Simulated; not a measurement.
# Bands by layer and vacuum level of the (001) face of hcp Os (6-atom slab), part 3 of 3

How far below the vacuum do the levels of the (001) face of hcp Os (6-atom slab) lie, and where along the normal do they sit? Spin–orbit coupling is left out of the bands unless a step names it.

DFT, PBEsol, plane-wave PAW, default files, scalar-relativistic.

So far, work function, upper face (eV): step 3 (relaxation) 5.48; step 4 (bands by layer) 5.44.

## (5) Core holes

System of this step: Os. The cell holds 24 atoms: 24 Os. Its edges and angles: a = 5.468 Å, b = 5.468 Å, c = 26.799 Å, α = 90.0°, β = 90.0°, γ = 120.0°. It derives from Os. How the cell was made: stoichiometric; both faces alike. Regions: L1, 4 atoms (4 Os); L2, 4 atoms (4 Os); L3, 4 atoms (4 Os); mid, 4 atoms (4 Os); rest, 8 atoms (8 Os). Vacuum lies along c.

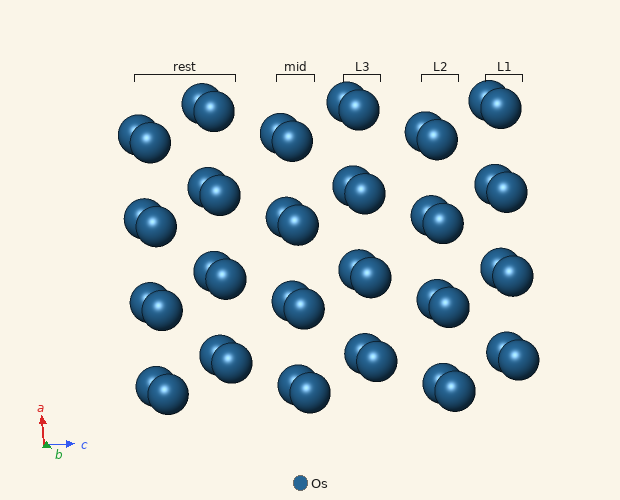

The cell of this step (osmium blue). 2×1×1 cells are drawn.

XPS shifts tell sites apart. Each chosen atom gets a core hole in a self-consistent pass of its own, in a cell repeated 2×2×1 to part the hole from its images.

The input, input.yaml:

```yaml
crystal:
  lattice:
    - [5.4682, 0.0, 0.0]
    - [-2.7341, 4.735600113, 0.0]
    - [0.0, 0.0, 26.79925]
  atoms:
    - { symbol: Os_h, position: [0.3333333333, 0.1666666667, 0.6978230749] }
    - { symbol: Os, position: [0.3333333333, 0.6666666667, 0.6978230749] }
    - { symbol: Os, position: [0.8333333333, 0.1666666667, 0.6978230749] }
    - { symbol: Os, position: [0.8333333333, 0.6666666667, 0.6978230749] }
    - { symbol: Os_h, position: [0.1666666667, 0.3333333333, 0.620537726] }
    - { symbol: Os, position: [0.1666666667, 0.8333333333, 0.620537726] }
    - { symbol: Os, position: [0.6666666667, 0.3333333333, 0.620537726] }
    - { symbol: Os, position: [0.6666666667, 0.8333333333, 0.620537726] }
    - { symbol: Os_h, position: [0.3333333333, 0.1666666667, 0.540296837] }
    - { symbol: Os, position: [0.3333333333, 0.6666666667, 0.540296837] }
    - { symbol: Os, position: [0.8333333333, 0.1666666667, 0.540296837] }
    - { symbol: Os, position: [0.8333333333, 0.6666666667, 0.540296837] }
    - { symbol: Os_h, position: [0.1666666667, 0.3333333333, 0.459703163] }
    - { symbol: Os, position: [0.1666666667, 0.8333333333, 0.459703163] }
    - { symbol: Os, position: [0.6666666667, 0.3333333333, 0.459703163] }
    - { symbol: Os, position: [0.6666666667, 0.8333333333, 0.459703163] }
    - { symbol: Os, position: [0.3333333333, 0.1666666667, 0.379462274] }
    - { symbol: Os, position: [0.3333333333, 0.6666666667, 0.379462274] }
    - { symbol: Os, position: [0.8333333333, 0.1666666667, 0.379462274] }
    - { symbol: Os, position: [0.8333333333, 0.6666666667, 0.379462274] }
    - { symbol: Os, position: [0.1666666667, 0.3333333333, 0.3021769251] }
    - { symbol: Os, position: [0.1666666667, 0.8333333333, 0.3021769251] }
    - { symbol: Os, position: [0.6666666667, 0.3333333333, 0.3021769251] }
    - { symbol: Os, position: [0.6666666667, 0.8333333333, 0.3021769251] }
kpoints:
  mp_grid: { grid: [12, 12, 1] }
scf:
  occupations: { method: fermi_dirac, width: 0.05 }
  n_extra_bands: 8
hamiltonian:
  xc: pbesol
  pseudopotentials: { kind: paw }
output:
  forces: true
  write_potential: true
  volumetric_format: []
  core_levels:
    shells: { Os_h: "4f" }
    counted_from: fermi_level
    add_spin: false
```

Command:

```bash
dft run input.yaml --threads 8 --pin off --max-ram 23552MiB --backend cpu --events-out ev --progress --plain --runs-dir out
```

Numbers of over 12 decimals in the logs are rounded to 6 here.

The program printed:

```text
[...]
Crystal: 24 atoms, lattice volume = 693.972 Å³
Basis set: ecut = 420 eV, 13487 PW (Γ), exchange–correlation on 80×80×360 points (8 copies of the dense FFT grid, shifted against one another)
Bands: 200, of which v1, the nominal top of the filled ones, is band 192 counted from 1 (191 counted from 0)
Symmetry: 2 space group operations
[...]
k-points: 43 of 144 (time reversal used)
[...]
SCF iter   1: F=—  HF=-270014.704167 eV  |F-HF|=—  |Δ(HF+E_count)|=         —  Δρ=8.70e-3  dr2=3.05e0  ethr=1.77e-3  ⟨swp⟩=8.6  Hψ=44364  notcnv=0
[...]
SCF iter   9: F=-270014.655136 eV  HF=-270014.655136 eV  |F-HF|=1.01e-8  |Δ(HF+E_count)|=   2.00e-7  Δρ=6.76e-7  dr2=4.57e-9  ethr=2.60e-11  ⟨swp⟩=11.1  Hψ=67851  notcnv=0
SCF 1 converged in 9 iterations: F = -270014.655136 eV  dr2 = 4.57e-9
[...]
── core hole 1/4: 4f of Os_h 0 ──
── 4f of Os_h 0: 51.177 eV over the cell without the hole, in 11 iterations ──
── core hole 2/4: 4f of Os_h 4 ──
── 4f of Os_h 4: 51.739 eV over the cell without the hole, in 11 iterations ──
── core hole 3/4: 4f of Os_h 8 ──
── 4f of Os_h 8: 51.537 eV over the cell without the hole, in 11 iterations ──
── core hole 4/4: 4f of Os_h 12 ──
── 4f of Os_h 12: 51.537 eV over the cell without the hole, in 11 iterations ──
SCF converged after 9 iterations
Free energy (F): -270014.655136 eV
[...]
Internal energy: -270014.526354 eV  (E = F + TS)
E sigma→0 (E₀):  -270014.590745 eV
Entropy (-TS):   -0.128782 eV (-5.366 meV/atom)
Fermi energy:    9.759421 eV
[...]
--- Forces (eV/Å), atoms counted from 1 ---
  atom   1  Os_h     0.00000108    -0.00000062    -0.05275133
  atom   2  Os      -0.00000016    -0.00000047    -0.05275181
  atom   3  Os       0.00000032     0.00000037    -0.05275181
  atom   4  Os      -0.00000150     0.00000087    -0.05275176
  atom   5  Os_h    -0.00000262     0.00000151     0.03769232
  atom   6  Os       0.00000041    -0.00000125     0.03769230
  atom   7  Os       0.00000128     0.00000027     0.03769230
  atom   8  Os       0.00000103    -0.00000059     0.03769420
  atom   9  Os_h     0.00000037    -0.00000022     0.32663767
  atom  10  Os      -0.00000037    -0.00000044     0.32663695
  atom  11  Os       0.00000019     0.00000054     0.32663695
  atom  12  Os       0.00000054    -0.00000031     0.32663692
  atom  13  Os_h    -0.00000074     0.00000043    -0.32663700
  atom  14  Os      -0.00000014    -0.00000028    -0.32663699
  atom  15  Os       0.00000017     0.00000026    -0.32663699
  atom  16  Os      -0.00000004     0.00000002    -0.32663778
  atom  17  Os       0.00000106    -0.00000061    -0.03769400
  atom  18  Os      -0.00000194    -0.00000143    -0.03769221
  atom  19  Os       0.00000027     0.00000239    -0.03769221
  atom  20  Os       0.00000049    -0.00000028    -0.03769223
  atom  21  Os      -0.00000088     0.00000051     0.05275164
  atom  22  Os       0.00000046     0.00000087     0.05275169
  atom  23  Os      -0.00000052    -0.00000083     0.05275169
  atom  24  Os       0.00000121    -0.00000070     0.05275126
  max |Σ_I F_I| component: 2.15e-7 eV/Å
--- Band table (eV; the first three rows and the last of 43) ---
  k-point 0: bands = [... 188 lower, 10.2963, 10.2963, 10.7869, 10.7869, 10.7869, 11.0379, 11.0379, 11.0379, ... 4 higher]
  k-point 1: bands = [... 188 lower, 10.2777, 10.3339, 10.4547, 10.4547, 10.5439, 10.9857, 10.9893, 10.9893, ... 4 higher]
  k-point 2: bands = [... 188 lower, 9.7878, 9.7878, 9.8846, 10.2283, 10.4249, 10.7925, 10.7925, 10.8054, ... 4 higher]
  k-point 42: bands = [... 188 lower, 9.0841, 9.0841, 9.3964, 9.3964, 9.5031, 9.5031, 9.7895, 9.7895, ... 4 higher]
--- Core levels from the Fermi level (as output.core_levels.counted_from types it; a hole's nearest image at 5.5 Å) ---
  the holes have no spin, as output.core_levels.add_spin types it
  atom         alike  shell      binding/eV   shift/eV difference/eV images/eV   SCF
  Os_h 0           1     4f          51.177     +0.000        51.177         –    11
  Os_h 4           1     4f          51.739     +0.562        51.739         –    11
  Os_h 8           1     4f          51.537     +0.360        51.537         –    11
  Os_h 12          1     4f          51.537     +0.360        51.537         –    11
  the dataset of Os_h with a 4f hole: scattering error 0.011 eV; free atom: scalar-relativistic, large and small components
  the two lines of Os_h's 4f: 4f5/2 +1.529 eV and 4f7/2 -1.147 eV off its levels, 3 : 4 in strength
```

Elapsed: 15 min, on 8 threads of Arm Neoverse V1, shared host; peak memory 8.1 GiB.

Numbers from this step:

| Item | Value |
| --- | --- |
| free energy | -270014.6551 eV |
| energy at zero smearing | -270014.5907 eV |
| smearing term TS | 0.1288 eV |
| Fermi energy | 9.759 eV |
| symmetry operations | 2 |
| work function, upper face | 5.434 eV |
| work function, lower face | 5.434 eV |

Each level is the free energy with the hole less that without it. The electron goes to the Fermi level, so the difference is a binding energy from E_F. The hole's nearest image is 5.5 Å away, and the holes carry no spin, so absolute levels are rough.

```csv
atom,region,shell,level (eV),shift (eV),j lines (eV),doubts
Os1,layer 1,4f,51.18,-0.36,52.71 / 50.03,-
Os5,layer 2,4f,51.74,+0.20,53.27 / 50.59,-
Os9,layer 3,4f,51.54,-0.00,53.07 / 50.39,-
Os13,middle,4f,51.54,+0.00,53.07 / 50.39,-
```

Levels of p, d and f shells are means over their two j lines, weighted by degeneracy; the splitting comes from the atom's own solve. Shifts count from the last listed atom of each element.

The Os 4f lines of the listed atoms alone (other atoms of the cell aren't counted), as Gaussians 0.5 eV wide, no depth weighting. Table of intensity by Os 4f level; read off at these points:

| Os 4f level (eV) | intensity (%) |
| --- | --- |
| 49.00 | 2.7e-4 |
| 49.50 | 1.56 |
| 50.00 | 47.9 |
| 50.41 | 100.0 |
| 50.50 | 95.0 |
| 51.00 | 6.63 |
| 51.50 | 0.00387 |
| 52.00 | 0.104 |
| 52.50 | 17.8 |
| 53.00 | 71.2 |
| 53.10 | 75.0 |
| 53.50 | 20.8 |
| 54.00 | 0.0728 |
| 54.50 | 0 |

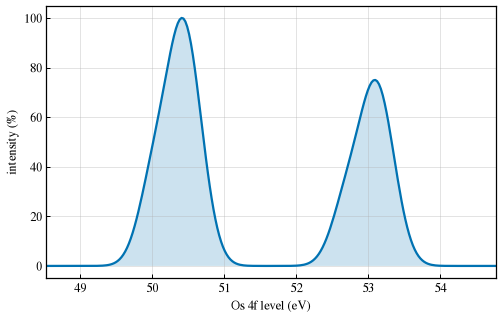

Intensity, plotted against Os 4f level.

## (6) Summary of results

```yaml
work_function: 5.44 eV
states_held_at_the_top: 1.00 eV at K (49 % on each face); -2.55 eV at K (50 % on each face); -2.59 eV at K (48 % on each face); -2.62 eV at K (47 % on each face)
os_5d_centre_of_the_filled_part_above_minus_10_ev_from_the_plotted_curve_layer_1: -3.19 eV
os_5d_centre_of_the_filled_part_above_minus_10_ev_from_the_plotted_curve_layer_3: -3.86 eV
os_5d_centre_of_the_filled_part_above_minus_10_ev_from_the_plotted_curve_middle: -3.86 eV
os_core_shifts_among_the_listed_atoms_from_the_last_listed_one: -0.36 to +0.20 eV
```

The Fermi level of the (001) face of hcp Os (6-atom slab) lies 5.44 eV below the vacuum. 5 levels of weight over 0.3 between −3.0 and 1.3 eV at the labelled points keep to the outer layers (over 36 % in the top region, under 6 % in the middle), as surface states do (in so thin a slab a quantum-well level with a node in the middle can look the same); of these the nearest to the zero is at 1.00 eV (K), an empty state that only inverse or two-photon photoemission would see. Core shifts: Os -0.36 to +0.20 eV. Among the sites run, the most bound Os 4f level is that of Os5 (layer 2), bonded to 12 Os; the least bound, 0.56 eV shallower, that of Os1 (layer 1), bonded to 9 Os. At 21.2 eV the valence spectrum has its highest listed peaks within 10.8 eV at 2.5 eV (Os 5d), 4.8 eV (Os 5d) and 6.3 eV (Os 5d). At 1486.7 eV the valence spectrum has its highest listed peaks within 12.2 eV at 2.5 eV (Os 5d), 4.8 eV (Os 5d) and 6.3 eV (Os 5d). The shell named is the one with most of the intensity, cross sections included, not always the one with most states there. Small or evenly spaced maxima in the DOS and spectra can be ripples of the k-mesh or the slab's few quantum-well levels. Spin–orbit coupling is left out, which matters for the heavy atoms here. The slab's own atoms span 10.6 Å, so bulk bands appear as a few quantum-well levels, and states of the two faces can mix.

[Logs are printed without paths, hosts, clocks, repeated set-up lines and the standing remarks that a program may print on its own settings, such as how far it seeks lower states.]

[Hosts, paths, dates, database ids (printed as entryN), source tags and the programs' standing remarks are cut or masked in the printed files.]

[Maps of the electrostatic potential energy from the program leave out the sawtooth potential of an applied field or a dipole correction, so their vacuum need not be flat; work functions include it.]
